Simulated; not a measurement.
# GeH₃ (doublet): one geometry, many settings at a displaced geometry (v1)

What do other methods and options give for GeH₃ (doublet) at this geometry, and how long do they take?

Program: an electronic-structure code, Gaussian basis. Level of theory: the settings change from run to run. These are calculated values, not measurements.

26 further runs of the same task are left out: 1 for a mislabelled method, 2 for a known fault of the program, 6 that didn't finish, 17 set aside as unsound or not needed.

## 1. The geometry

The geometry is a PBE0/def2-TZVP stationary point (not a proven minimum) with its atoms shifted at random (size 0.040 Å). No spin-orbit coupling is included. The filled d shell of Ge may be among the frozen orbitals whatever the setting's name suggests; the logs give the count.

4 atoms, charge 0, spin multiplicity 2.

Atoms are counted from 1 here; the program's logs count them from 0.

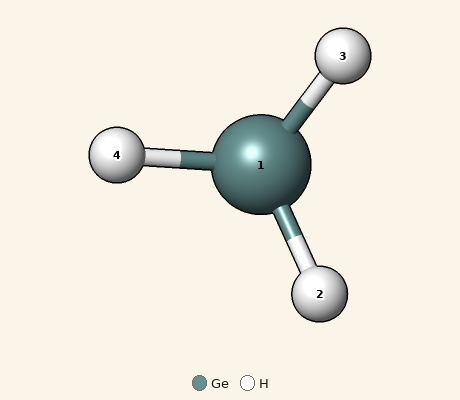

The geometry (germanium teal, hydrogen white); atoms are numbered from 1 in the order of the file.

## 2. MRCISD+Q(relaxed)(7,6)/def2-mTZVP

Contents of in.yaml:

```yaml
crystal:
  periodic: [false, false, false]
  atoms:
    - {symbol: Ge, position_ang: [0.000158, -0.000101, -0.017546]}
    - {symbol: H, position_ang: [1.464297, 0.000648, 0.442604]}
    - {symbol: H, position_ang: [-0.701030, 1.304162, 0.395821]}
    - {symbol: H, position_ang: [-0.774672, -1.297524, 0.426057]}
basis:
  gaussian: {orbitals: def2-mTZVP}
magnetization: {spin_polarized: false, initial_magnetization: 1}
correlation: {method: fic_mrcisd_q_relaxed, electrons: outside_noble_gas, active_space: {window: {electrons: 7, orbitals: 6}, states: [{multiplicity: 2, weights: [1, 1, 1, 1]}]}}
accuracy: high
```

On the command line:

```
$ dft run in.yaml --threads 1 --pin off --events-out ev --progress --plain --max-ram 2393MiB
```

Standard output:

```text
Functional definition: HF
  name "HF"
  cite "Fock, Z. Phys. 61, 126 (1930) doi:10.1007/BF01340294"
  parent pbe
  exchange = exact_x
  correlation = 0
801 factors; integrals over basis functions are off by at most 4.4e-9 eV
mean field evaluation 1: about -56518.9064 eV, gradient 8.7e0 eV
mean field evaluation 2: about -56519.0511 eV, gradient 9.1e0 eV
mean field evaluation 4: about -56519.5919 eV, gradient 2.0e0 eV
mean field evaluation 8: about -56519.6027 eV, gradient 3.5e-4 eV
mean field -56519.60274217 eV, -2077.0570904120 hartree, gradient 1.6e-8 eV, S^2 0.750000; 0 other end points of the search recorded, 0 dependent functions left out
[... 1 line left out ...]
state -56520.09552643 eV, -2077.0751998995 hartree
state -56514.58133621 eV, -2076.8725571468 hartree
state -56514.20485288 eV, -2076.8587216395 hartree
state -56514.12758840 eV, -2076.8558822222 hartree
contracted CI cycle   1: correlation 0.00000000 eV, 0.0000000000 hartree, residual 1.07e1 eV
contracted CI cycle   2: correlation -2.02747156 eV, -0.0745082055 hartree, residual 2.39e0 eV
contracted CI cycle   3: correlation -2.12636653 eV, -0.0781425285 hartree, residual 7.26e-1 eV
contracted CI cycle   4: correlation -2.13559188 eV, -0.0784815540 hartree, residual 2.65e-1 eV
contracted CI cycle   5: correlation -2.13695232 eV, -0.0785315492 hartree, residual 9.48e-2 eV
contracted CI cycle   6: correlation -2.13710615 eV, -0.0785372025 hartree, residual 3.53e-2 eV
contracted CI cycle   7: correlation -2.13713060 eV, -0.0785381009 hartree, residual 1.40e-2 eV
contracted CI cycle   8: correlation -2.13713443 eV, -0.0785382419 hartree, residual 5.69e-3 eV
contracted CI cycle   9: correlation -2.13713508 eV, -0.0785382655 hartree, residual 2.37e-3 eV
contracted CI cycle  10: correlation -2.13713519 eV, -0.0785382697 hartree, residual 1.02e-3 eV
contracted CI cycle  11: correlation -2.13713521 eV, -0.0785382704 hartree, residual 4.22e-4 eV
contracted CI cycle  12: correlation -2.13713521 eV, -0.0785382705 hartree, residual 1.69e-4 eV
contracted CI cycle  13: correlation -2.13713522 eV, -0.0785382706 hartree, residual 6.38e-5 eV
contracted CI cycle  14: correlation -2.13713522 eV, -0.0785382706 hartree, residual 2.32e-5 eV
contracted CI cycle  15: correlation -2.13713522 eV, -0.0785382706 hartree, residual 8.55e-6 eV
contracted CI cycle  16: correlation -2.13713522 eV, -0.0785382706 hartree, residual 3.10e-6 eV
state -56520.09552643 eV, -2077.0751998995 hartree; corrected -56522.34413308 eV, -2077.1578346698 hartree
contracted CI cycle   1: correlation 0.00000000 eV, 0.0000000000 hartree, residual 1.08e1 eV
contracted CI cycle   2: correlation -2.23007104 eV, -0.0819535991 hartree, residual 2.49e0 eV
contracted CI cycle   3: correlation -2.34555907 eV, -0.0861977061 hartree, residual 8.51e-1 eV
contracted CI cycle   4: correlation -2.36013333 eV, -0.0867333002 hartree, residual 3.44e-1 eV
contracted CI cycle   5: correlation -2.36294147 eV, -0.0868364975 hartree, residual 1.43e-1 eV
contracted CI cycle   6: correlation -2.36341612 eV, -0.0868539406 hartree, residual 8.66e-2 eV
contracted CI cycle   7: correlation -2.36368587 eV, -0.0868638536 hartree, residual 7.55e-2 eV
contracted CI cycle   8: correlation -2.36370153 eV, -0.0868644291 hartree, residual 6.75e-2 eV
contracted CI cycle   9: correlation -2.36368384 eV, -0.0868637790 hartree, residual 8.37e-2 eV
contracted CI cycle  10: correlation -2.36384986 eV, -0.0868698802 hartree, residual 4.35e-2 eV
contracted CI cycle  11: correlation -2.36389787 eV, -0.0868716446 hartree, residual 2.51e-2 eV
contracted CI cycle  12: correlation -2.36391400 eV, -0.0868722372 hartree, residual 1.32e-2 eV
contracted CI cycle  13: correlation -2.36391983 eV, -0.0868724515 hartree, residual 9.04e-3 eV
contracted CI cycle  14: correlation -2.36392304 eV, -0.0868725695 hartree, residual 7.36e-3 eV
contracted CI cycle  15: correlation -2.36392488 eV, -0.0868726371 hartree, residual 5.21e-3 eV
[... 153 lines left out ...]
contracted CI cycle  19: correlation -2.68376818 eV, -0.0986266614 hartree, residual 1.24e-3 eV
contracted CI cycle  20: correlation -2.68376822 eV, -0.0986266629 hartree, residual 6.50e-4 eV
contracted CI cycle  21: correlation -2.68376823 eV, -0.0986266633 hartree, residual 3.47e-4 eV
contracted CI cycle  22: correlation -2.68376823 eV, -0.0986266634 hartree, residual 2.27e-4 eV
contracted CI cycle  23: correlation -2.68376823 eV, -0.0986266635 hartree, residual 1.70e-4 eV
contracted CI cycle  24: correlation -2.68376824 eV, -0.0986266636 hartree, residual 3.88e-4 eV
contracted CI cycle  25: correlation -2.68376823 eV, -0.0986266635 hartree, residual 3.76e-4 eV
contracted CI cycle  26: correlation -2.68376824 eV, -0.0986266635 hartree, residual 7.28e-5 eV
contracted CI cycle  27: correlation -2.68376824 eV, -0.0986266635 hartree, residual 3.97e-5 eV
contracted CI cycle  28: correlation -2.68376824 eV, -0.0986266635 hartree, residual 2.20e-5 eV
contracted CI cycle  29: correlation -2.68376824 eV, -0.0986266635 hartree, residual 1.19e-5 eV
contracted CI cycle  30: correlation -2.68376824 eV, -0.0986266635 hartree, residual 6.22e-6 eV
contracted CI cycle  31: correlation -2.68376824 eV, -0.0986266635 hartree, residual 3.16e-6 eV
contracted CI cycle  32: correlation -2.68376824 eV, -0.0986266635 hartree, residual 1.53e-6 eV
state -56514.18688747 eV, -2076.8580614228 hartree; corrected -56517.10560441 eV, -2076.9653222922 hartree
contracted CI cycle   1: correlation 0.00000000 eV, 0.0000000000 hartree, residual 1.09e1 eV
contracted CI cycle   2: correlation -2.32393872 eV, -0.0854031729 hartree, residual 2.67e0 eV
contracted CI cycle   3: correlation -2.46590638 eV, -0.0906203878 hartree, residual 9.46e-1 eV
contracted CI cycle   4: correlation -2.48745855 eV, -0.0914124156 hartree, residual 4.58e-1 eV
contracted CI cycle   5: correlation -2.49660527 eV, -0.0917485515 hartree, residual 4.16e-1 eV
contracted CI cycle   6: correlation -2.50266254 eV, -0.0919711518 hartree, residual 3.41e-1 eV
contracted CI cycle   7: correlation -2.50635125 eV, -0.0921067096 hartree, residual 4.24e-1 eV
contracted CI cycle   8: correlation -2.51004440 eV, -0.0922424305 hartree, residual 4.48e-1 eV
contracted CI cycle   9: correlation -2.50766196 eV, -0.0921548773 hartree, residual 1.52e-1 eV
contracted CI cycle  10: correlation -2.50808946 eV, -0.0921705878 hartree, residual 8.22e-2 eV
contracted CI cycle  11: correlation -2.50826261 eV, -0.0921769509 hartree, residual 4.16e-2 eV
contracted CI cycle  12: correlation -2.50831834 eV, -0.0921789989 hartree, residual 2.91e-2 eV
contracted CI cycle  13: correlation -2.50834931 eV, -0.0921801368 hartree, residual 2.29e-2 eV
contracted CI cycle  14: correlation -2.50836740 eV, -0.0921808019 hartree, residual 1.64e-2 eV
contracted CI cycle  15: correlation -2.50837491 eV, -0.0921810778 hartree, residual 9.50e-3 eV
contracted CI cycle  16: correlation -2.50837667 eV, -0.0921811425 hartree, residual 4.79e-3 eV
contracted CI cycle  17: correlation -2.50837741 eV, -0.0921811695 hartree, residual 4.11e-3 eV
contracted CI cycle  18: correlation -2.50838158 eV, -0.0921813227 hartree, residual 1.75e-1 eV
contracted CI cycle  19: correlation -2.50837725 eV, -0.0921811636 hartree, residual 1.21e-3 eV
contracted CI cycle  20: correlation -2.50837728 eV, -0.0921811648 hartree, residual 6.21e-4 eV
contracted CI cycle  21: correlation -2.50837729 eV, -0.0921811652 hartree, residual 3.47e-4 eV
contracted CI cycle  22: correlation -2.50837730 eV, -0.0921811654 hartree, residual 2.62e-4 eV
contracted CI cycle  23: correlation -2.50837730 eV, -0.0921811655 hartree, residual 2.15e-4 eV
contracted CI cycle  24: correlation -2.50837730 eV, -0.0921811655 hartree, residual 1.59e-4 eV
contracted CI cycle  25: correlation -2.50837730 eV, -0.0921811656 hartree, residual 9.82e-5 eV
contracted CI cycle  26: correlation -2.50837730 eV, -0.0921811656 hartree, residual 7.52e-5 eV
contracted CI cycle  27: correlation -2.50837730 eV, -0.0921811656 hartree, residual 6.80e-5 eV
contracted CI cycle  28: correlation -2.50837730 eV, -0.0921811656 hartree, residual 2.43e-5 eV
contracted CI cycle  29: correlation -2.50837730 eV, -0.0921811656 hartree, residual 1.30e-5 eV
contracted CI cycle  30: correlation -2.50837730 eV, -0.0921811656 hartree, residual 5.01e-6 eV
state -56514.12008448 eV, -2076.8556064583 hartree; corrected -56516.89117873 eV, -2076.9574422937 hartree
state -56520.09552643 eV, -2077.0751998995 hartree; corrected -56522.34413308 eV, -2077.1578346698 hartree
state -56514.58133621 eV, -2076.8725571468 hartree; corrected -56517.09972115 eV, -2076.9651060861 hartree
state -56514.20485288 eV, -2076.8587216395 hartree; corrected -56517.12266444 eV, -2076.9659492366 hartree
state -56514.12758840 eV, -2076.8558822222 hartree; corrected -56516.89462058 eV, -2076.9575687793 hartree
Total energy: -56518.36528481 eV, -2077.0116146929 hartree
```

Run time: 15 s. Hardware: 1 thread of Intel Xeon Platinum 8488C, shared host.

From the report: 300 determinants; active occupations (of the averaged states) 1.98, 1.74, 1.71, 1.24, 0.28, 0.04.

## 3. BCCD(T)/STO-3G

Contents of in.yaml:

```yaml
crystal:
  periodic: [false, false, false]
  atoms:
    - {symbol: Ge, position_ang: [0.000158, -0.000101, -0.017546]}
    - {symbol: H, position_ang: [1.464297, 0.000648, 0.442604]}
    - {symbol: H, position_ang: [-0.701030, 1.304162, 0.395821]}
    - {symbol: H, position_ang: [-0.774672, -1.297524, 0.426057]}
basis:
  gaussian: {orbitals: STO-3G}
magnetization: {spin_polarized: true, initial_magnetization: 1}
hamiltonian: {xc: {name: PBE}}
correlation: {method: bccd_t, electrons: outside_noble_gas}
```

Same command.

Standard output, shortened:

```text
Functional definition: PBE
  name "PBE"
  cite "Perdew, Burke & Ernzerhof, Phys. Rev. Lett. 77, 3865 (1996) doi:10.1103/PhysRevLett.77.3865"
  parent pbe
[...]
216 factors; integrals over basis functions are off by at most 2.2e-5 eV
[...]
mean field -55902.54159693 eV, -2054.3805115835 hartree, gradient 4.9e-6 eV, S^2 0.751429; 1 other end points of the search recorded, 0 dependent functions left out
14 core orbitals not correlated: weight in the atoms' cores, before any rotation towards them, 0.929 or more for the frozen orbitals, at most 0.013 for the correlated occupied ones
reference -55875.36027804 eV, -2053.3816165384 hartree; 4, 3 occupied and 3, 4 virtual orbitals, 216 factors
second order -0.85130132 eV of doubles, -0.09131581 eV of singles
cycle   1  -1.25254578 eV  change   -3.1e-1 eV  update   4.9e-2
[...]
cycle   8  -1.44139106 eV  change   -1.2e-6 eV  update   8.4e-6
perturbative correction -0.00864143 eV, -0.0003175665 hartree
Total energy: -55876.81031052 eV, -2053.4349042493 hartree
```

It took 1.1 s on 1 thread of Intel Xeon Platinum 8488C, shared host.

From the report: ⟨S²⟩ of the determinant 0.751 (pure doublet: 0.75); correlation -1.4500 eV; largest double amplitude 0.06.

## 4. CCSD(T) on UHF/def2-SVP

in.yaml: that of step 3 with these lines changed.

```diff
@@ -8,5 +8,6 @@
 basis:
-  gaussian: {orbitals: STO-3G}
+  gaussian: {orbitals: def2-SVP}
 magnetization: {spin_polarized: true, initial_magnetization: 1}
-hamiltonian: {xc: {name: PBE}}
-correlation: {method: bccd_t, electrons: outside_noble_gas}
+correlation: {method: ccsd_t, electrons: all}
+scf: {omitted_lower_state_checks: [cluster_reference]}
+output: {forces: true}
```

Launched as before.

Standard output, shortened:

```text
Functional definition: HF
  name "HF"
  cite "Fock, Z. Phys. 61, 126 (1930) doi:10.1007/BF01340294"
  parent pbe
[...]
469 factors; integrals over basis functions are off by at most 1.4e-3 eV
[...]
mean field -56512.68841035 eV, -2076.8029934042 hartree, gradient 3.6e-6 eV, S^2 0.754378; 0 other end points of the search recorded, 0 dependent functions left out
reference -56512.68841035 eV, -2076.8029934042 hartree; 18, 17 occupied and 29, 30 virtual orbitals, 469 factors
second order -7.22244965 eV of doubles, -0.00000000 eV of singles
cycle   1  -7.05220420 eV  change    1.7e-1 eV  update   7.0e-2
[...]
cycle  11  -7.41517605 eV  change   -1.6e-6 eV  update   1.7e-6
perturbative correction -0.20576657 eV, -0.0075617821 hartree
[...]
Total energy: -56520.30935297 eV, -2077.0830578801 hartree
Atom 0 at     0.000158    -0.000101    -0.017546 Å, force    -0.269864    -0.430175     0.036377 eV/Å
Atom 1 at     1.464297     0.000648     0.442604 Å, force    -0.049625    -0.056901     0.039597 eV/Å
Atom 2 at    -0.701030     1.304162     0.395821 Å, force    -0.021324    -0.126542     0.036557 eV/Å
Atom 3 at    -0.774672    -1.297524     0.426057 Å, force     0.340814     0.613617    -0.112532 eV/Å
Dipole moment:     0.000585     0.004366     0.004128 e Å
Checks for a lower state left out: cluster_reference
```

Run time: 20 s. Hardware: 1 thread of Intel Xeon Platinum 8488C, shared host; peak memory 0.32 GiB.

From the report: ⟨S²⟩ of the determinant 0.754 (pure doublet: 0.75); correlation -7.6209 eV; T1 0.007; largest double amplitude 0.04.

## 5. All runs side by side

| level | correlated | functions | energy (eV) | time |
| --- | --- | --- | --- | --- |
| MRCISD+Q(relaxed)(7,6)/def2-mTZVP (mean of several states) | outside noble gas | 45 | -56518.3653 | 15 s |
| BCCD(T)/STO-3G (on PBE orbitals) | outside noble gas | 21 | -55876.8103 | 1.1 s |
| CCSD(T) on UHF/def2-SVP | all | 47 | -56520.3094 | 20 s |

## 6. Summary of results

```
quantity                                    value
    runs                                        3
quickest  BCCD(T)/STO-3G (on PBE orbitals), 1.1 s
 slowest            CCSD(T) on UHF/def2-SVP, 20 s
```

In words: Total energies in different bases, with other cores or another treatment of relativity can't be set against each other. CCSD(T) on UHF/def2-SVP took 18 times as long as BCCD(T)/STO-3G (on PBE orbitals); the jobs differ in more than the method.
